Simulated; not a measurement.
# CaF2 (Fm-3m): refractive index against wavelength

The refractive index of CaF2 (Fm-3m) below the direct gap (7.56 eV on the mesh) is read from one computed spectrum, n = √(Re ε).

Symmetry: Fm-3m, No. 225, cubic system. The conventional cell has a = 5.462 Å, b = 5.462 Å, c = 5.462 Å, α = 90.00°, β = 90.00°, γ = 90.00°. Ca on site a has 8 F at 2.37 Å as nearest neighbours. F on site c has 4 Ca at 2.37 Å as nearest neighbours.

Method: PBE, independent particles, k-mesh 8×8×8 with interpolation inside its cells, Gaussian parameter 0.1 eV.

Launch of the response step: `dft run input.yaml --threads 4 --pin off --max-ram 8192MiB --backend cpu --events-out ev --progress --plain --runs-dir out`. The run took 4 s, on 4 threads of Arm Neoverse V1 (shared host).

| wavelength (nm) | photon energy E (eV) | n |
| --- | --- | --- |
| 532 | 2.331 | 1.5541 |
| 450 | 2.755 | 1.5601 |
| 405 | 3.061 | ? |
| 365 | 3.397 | 1.5719 |
| 308 | 4.025 | 1.5868 |
| 266 | 4.661 | 1.6064 |
| 248 | 4.999 | 1.6190 |

In the single-oscillator model n² − 1 = E₀E_d/(E₀² − E²), so 1/(n² − 1) = E₀/E_d − E²/(E₀E_d) is linear in E².

Working, on the rows shown:

| x = E² (eV²) | y = 1/(n² − 1) |
| --- | --- |
| 5.43137 | 0.706601 |
| 7.59115 | 0.697393 |
| 11.5384 | 0.67987 |
| 16.2043 | 0.65879 |
| 21.7255 | 0.632703 |
| 24.9936 | 0.616842 |

Means: x̄ = 14.581, ȳ = 0.66537. Σ(x − x̄)(y − ȳ) = -1.395, Σ(x − x̄)² = 303.9. Slope = -1.395 / 303.9 = -0.004588; intercept = ȳ − slope · x̄ = 0.73227. Turned back into n, the line misses the rows shown by at most 0.00063.

Q: What does the fit predict for the withheld row, and how well does it do?

A: At x = 9.3718 the line gives y = 0.68927, that is 1.5655. The run gave 1.5653, so the interpolation is off by 0.00021, 0.3 % of the range in the table.

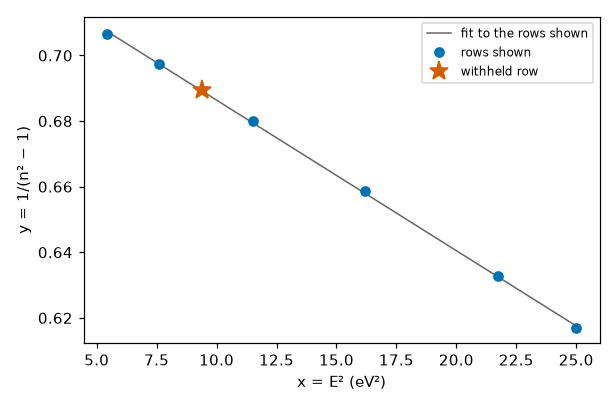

Refitted with all rows, the slope is -0.004593 and the intercept 0.73237. These give E₀ = √(intercept/−slope) = 12.63 eV and E_d = E₀/intercept = 17.2 eV; E₀ is 1.7 times the direct gap. The electronic limit at long wavelengths, without lattice vibrations, is n = √(1 + 1/intercept) = 1.538. Excitons are left out and so are local fields; PBE gaps are as a rule too small.
